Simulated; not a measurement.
# The crystal structure of WC

WC, cubic, space group Fm3̄m (No. 225), a = 4.345 Å. The picture shows the structure after relaxing cell and atoms with PBEsol.

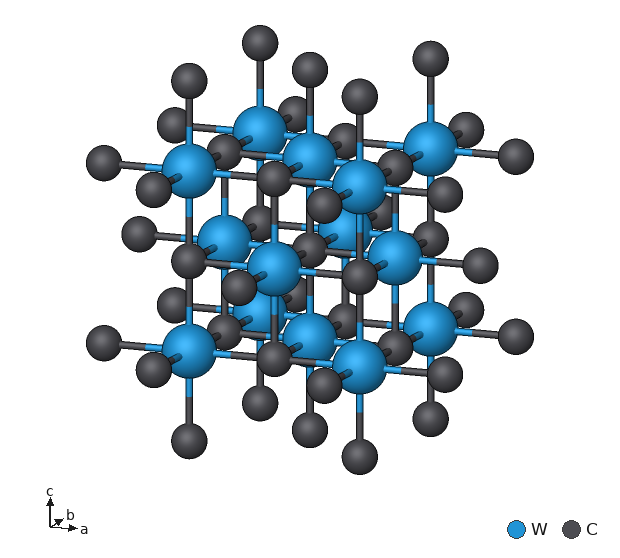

Atoms beyond the cell are drawn where they complete the neighbours of those inside.

Around each W lie six C, at the corners of a regular octahedron, 2.17 Å away. The WC₆ octahedra share edges and corners with one another. Each C is bound to six W. The bonds link all atoms into one three-dimensional net.

The conventional cell holds 4 formula units in 82.0 Å³, which makes a density of 15.86 g/cm³.

The run (cell relaxation, PBEsol, WC, 2 atoms, k-mesh 16×16×16, cutoff 420 eV) took 3.2 s on 4 threads of Arm Neoverse V2, shared host.
